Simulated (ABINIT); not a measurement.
Optical-spectrum calculation of Ir (part 1 of 2)

Ir (1 atom in the cell), computed with Kohn-Sham DFT of a periodic cell, LDA, PseudoDojo NC SR LDA v0.4.1 standard, no spin polarisation (ABINIT 10.8.3).

The structure derives from an entry of the Crystallography Open Database.

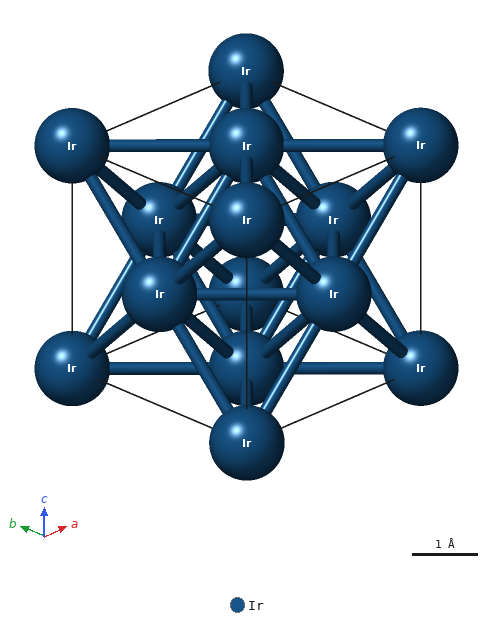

Fig. 1: The structure as given in the input (ball-and-stick view of the cell 4 times as large as that of the calculation, set on its symmetry axes, seen at an oblique angle). An atom can appear more than once, as a periodic image. Near neighbours in the periodic cell (some may lie outside the picture): Ir has 12 Ir at 2.71 Å.

The input
```
ndtset 3

pp_dirpath "./"
pseudos "Ir.upf"

acell 5.1193956283 5.1193956283 5.1193956283
rprim
     0.0000000000     0.7071067812     0.7071067812
     0.7071067812     0.0000000000     0.7071067812
     0.7071067812     0.7071067812     0.0000000000
ntypat 1
znucl 77
natom 1
typat 1
xred
            0.0            0.0            0.0

ecut 26.0

ngkpt 12 12 12
nshiftk 4
shiftk
     0.5000000000     0.5000000000     0.5000000000
     0.5000000000     0.0000000000     0.0000000000
     0.0000000000     0.5000000000     0.0000000000
     0.0000000000     0.0000000000     0.5000000000
istwfk *1

ixc 7

occopt 3
tsmear 0.00367493

nstep 80

iomode 3
prteig 0
prtebands 0

nband1 13
tolvrs1 1.0e-12
prtden1 1
prtwf1 0
kptopt1 1

iscf2 -3
getden2 1
nband2 20
nbdbuf2 4
tolwfr2 1.0e-12
nstep2 120
prtden2 0
kptopt2 1

optdriver3 8
wfk_task3 "wfk_optics_fullbz"
getwfk3 2
nband3 16
kptopt3 1
prtevk3 1
inclvkb3 2
```

File optic.abi
```
&FILES
 ddkfile_1 = 'runo_DS3_1_EVK.nc',
 ddkfile_2 = 'runo_DS3_2_EVK.nc',
 ddkfile_3 = 'runo_DS3_3_EVK.nc',
 wfkfile = 'runo_DS3_WFK.nc'
/
&PARAMETERS
 broadening = 0.005512,
 domega = 0.002,
 maxomega = 0.8,
 scissor = 0.000000,
 tolerance = 0.002
/
&COMPUTATIONS
 num_lin_comp = 1,
 lin_comp = 11,
 num_nonlin_comp = 0
/
```

Launch command:
```bash
abinit run.abi > log 2>&1
optic optic.abi > optic.log 2>&1
```

Output
```
.Version 10.8.3 of ABINIT
 DATASET    1 : space group Fm -3 m (#225); Bravais cF (face-center cubic)
================================================================================
 Values of the parameters that define the memory need for DATASET  1.
     intxc =       0    ionmov =       0      iscf =       7    lmnmax =       8
     lnmax =       8     mgfft =      24  mpssoang =       4    mqgrid =    3001
     natom =       1  nloc_mem =       1    nspden =       1   nspinor =       1
    nsppol =       1      nsym =      48    n1xccc =    2501    ntypat =       1
    occopt =       3   xclevel =       1
       mpw =         610          nfft =       13824          nkpt =         182
================================================================================
================================================================================

 DATASET    2 : space group Fm -3 m (#225); Bravais cF (face-center cubic)
================================================================================
 Values of the parameters that define the memory need for DATASET  2.
     intxc =       0    ionmov =       0      iscf =      -3    lmnmax =       8
     lnmax =       8     mgfft =      24  mpssoang =       4    mqgrid =    3001
     natom =       1  nloc_mem =       1    nspden =       1   nspinor =       1
    nsppol =       1      nsym =      48    n1xccc =    2501    ntypat =       1
    occopt =       3   xclevel =       1
       mpw =         610          nfft =       13824          nkpt =         182
================================================================================
================================================================================

 DATASET    3 : space group Fm -3 m (#225); Bravais cF (face-center cubic)
================================================================================
 Values of the parameters that define the memory need for DATASET  3.
     intxc =       0    ionmov =       0      iscf =       7    lmnmax =       8
     lnmax =       8     mgfft =      24  mpssoang =       4    mqgrid =    3001
     natom =       1  nloc_mem =       1    nspden =       1   nspinor =       1
    nsppol =       1      nsym =      48    n1xccc =    2501    ntypat =       1
    occopt =       3   xclevel =       1
       mpw =         610          nfft =       13824          nkpt =         182
================================================================================
================================================================================

--------------------------------------------------------------------------------
------------- Echo of variables that govern the present computation ------------
--------------------------------------------------------------------------------
 -outvars: echo values of preprocessed input variables --------
            acell      5.1193956283E+00  5.1193956283E+00  5.1193956283E+00 Bohr
              amu      1.92220000E+02
             ecut      2.60000000E+01 Hartree
           getden1          0
           getden2          1
           getden3          0
           getwfk1          0
           getwfk2          0
           getwfk3          2
             iscf1          7
             iscf2         -3
             iscf3          7
              ixc           7
           jdtset        1    2    3
                       outvar_i_n : Printing only first  50 k-points.
         kptrlatt       12  -12   12    -12   12   12    -12  -12   12
          kptrlen      8.68790247E+01
            natom           1
            nband1         13
            nband2         20
            nband3         16
           nbdbuf1          0
           nbdbuf2          4
           nbdbuf3          0
           ndtset           3
            ngfft          24      24      24
             nkpt         182
            nstep1         80
            nstep2        120
            nstep3         80
             nsym          48
           ntypat           1
                       prtocc : prtvol=0, do not print more k-points.
                       prtocc : prtvol=0, do not print more k-points.
                       prtocc : prtvol=0, do not print more k-points.
           occopt           3
        optdriver1          0
        optdriver2          0
        optdriver3          8
           prtden1          1
           prtden2          0
           prtden3          1
        prtebands           0
           prteig           0
           prtevk1          0
           prtevk2          0
           prtevk3          1
            prtwf1          0
            prtwf2          1
            prtwf3          1
            rprim      0.0000000000E+00  7.0710678120E-01  7.0710678120E-01
                       7.0710678120E-01  0.0000000000E+00  7.0710678120E-01
                       7.0710678120E-01  7.0710678120E-01  0.0000000000E+00
           shiftk      5.00000000E-01  5.00000000E-01  5.00000000E-01
          spgroup         225
           tolvrs1     1.00000000E-12
           tolvrs2     0.00000000E+00
           tolvrs3     0.00000000E+00
           tolwfr1     0.00000000E+00
           tolwfr2     1.00000000E-12
           tolwfr3     0.00000000E+00
           tsmear      3.67493000E-03 Hartree
            typat      1
         wfk_task1          0
         wfk_task2          0
         wfk_task3          7
                       outvars : Printing only first  50 k-points.
            znucl       77.00000

================================================================================

 chkinp: Checking input parameters for consistency, jdtset=   1.

 chkinp: Checking input parameters for consistency, jdtset=   2.

 chkinp: Checking input parameters for consistency, jdtset=   3.

================================================================================
== DATASET  1 ==================================================================

--- !DatasetInfo
iteration_state: {dtset: 1, }
dimensions: {natom: 1, nkpt: 182, mband: 13, nsppol: 1, nspinor: 1, nspden: 1, mpw: 610, }
cutoff_energies: {ecut:  26.0, pawecutdg:  -1.0, }
electrons: {nelect:   1.70000000E+01, charge:   0.00000000E+00, occopt:   3.00000000E+00, tsmear:   3.67493000E-03, }
meta: {optdriver: 0, ionmov: 0, optcell: 0, iscf: 7, paral_kgb: 0, }
...

 Exchange-correlation functional for the present dataset will be:
  LDA: Perdew-Wang 92 LSD fit to Ceperley-Alder data - ixc=7
  J.P.Perdew and Y.Wang, PRB 45, 13244 (1992)

 Real(R)+Recip(G) space primitive vectors, cartesian coordinates (Bohr,Bohr^-1):
 R(1)=  0.0000000  3.6199594  3.6199594  G(1)= -0.1381231  0.1381231  0.1381231
 R(2)=  3.6199594  0.0000000  3.6199594  G(2)=  0.1381231 -0.1381231  0.1381231
 R(3)=  3.6199594  3.6199594  0.0000000  G(3)=  0.1381231  0.1381231 -0.1381231
 Unit cell volume ucvol=  9.4872661E+01 bohr^3
 Angles (23,13,12)=  6.00000000E+01  6.00000000E+01  6.00000000E+01 degrees

 getcut: wavevector=  0.0000  0.0000  0.0000  ngfft=  24  24  24
         ecut(hartree)=     26.000   => boxcut(ratio)=   2.04240

--- Pseudopotential description ------------------------------------------------
- pspini: atom type   1  psp file is ./Ir.upf
  77.00000  17.00000  180309                  znucl, zion, pspdat
12 -1012 3 -1 1296                            pspcod,pspxc,lmax,lloc,mmax
     nproj     2     2     2     2

   4.68563106E+02                                ecore*ucvol(ha*bohr**3)
--------------------------------------------------------------------------------

================================================================================

--- !BeginCycle
iteration_state: {dtset: 1, }
solver: {iscf: 7, nstep: 80, nline: 4, wfoptalg: 0, }
tolerances: {tolvrs: 1.00E-12, }
...

     iter   Etot(hartree)      deltaE(h)  residm     vres2
 ETOT  1  -114.93415977738    -1.149E+02 3.345E-01 9.468E+00
 ETOT  2  -114.95938006056    -2.522E-02 6.527E-02 4.411E+00
 ETOT  3  -114.96132506425    -1.945E-03 6.956E-03 6.904E-03
 ETOT  4  -114.96132855632    -3.492E-06 4.026E-03 6.042E-05
 ETOT  5  -114.96132858244    -2.611E-08 3.444E-03 3.599E-07
 ETOT  6  -114.96132858258    -1.396E-10 7.363E-04 1.580E-10
 ETOT  7  -114.96132858257     1.535E-12 1.713E-03 1.044E-12
 ETOT  8  -114.96132858258    -3.553E-13 3.223E-04 3.476E-13

 At SCF step    8       vres2   =  3.48E-13 < tolvrs=  1.00E-12 =>converged.

 Cartesian components of stress tensor (hartree/bohr^3)
  sigma(1 1)=  3.25643143E-04  sigma(3 2)=  0.00000000E+00
  sigma(2 2)=  3.25643143E-04  sigma(3 1)=  0.00000000E+00
  sigma(3 3)=  3.25643143E-04  sigma(2 1)=  0.00000000E+00
```
